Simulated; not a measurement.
# ε₂ of CuCl by PBEsol, r²SCAN and LDA

Nantokite (CuCl), space group F4̄3m (No. 216), with a = 5.406 Å. The same cell was run with PBEsol, r²SCAN and LDA on 12 × 12 × 12 k-points with the bands interpolated in between, from independent transitions between the bands. The plot shows ε₂.

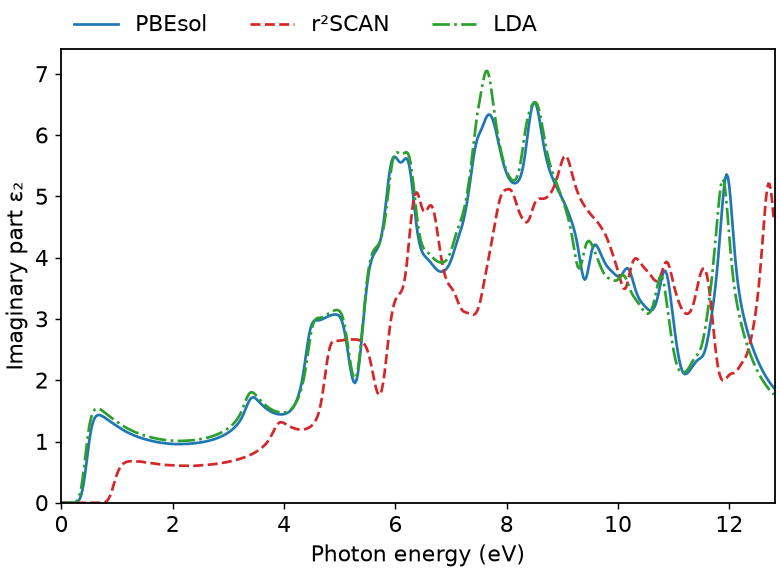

```
functional  smallest vertical gap (eV)    ε∞
    PBEsol                        0.43  6.05
    r²SCAN                        0.91  4.68
       LDA                        0.40  6.24
```

r²SCAN opens the widest vertical gap, 0.91 eV, 0.51 eV more than LDA, and has the lowest ε∞. Excitons are missing, so measured absorption is stronger near its onset. Local fields are left out. All of these functionals as a rule give too small a gap.

Unless a measurement is named, the values are calculated.

Run times and hardware (SCF, optical response and bands, CuCl, 2 atoms, k-mesh 7×7×7, dense mesh 12×12×12), all on 4 threads of Arm Neoverse V1, shared host:

| level | cutoff | wall time |
| --- | --- | --- |
| PBEsol | 420 eV | 12 s |
| LDA | 420 eV | 12 s |
| r2SCAN | 500 eV | 18 s |
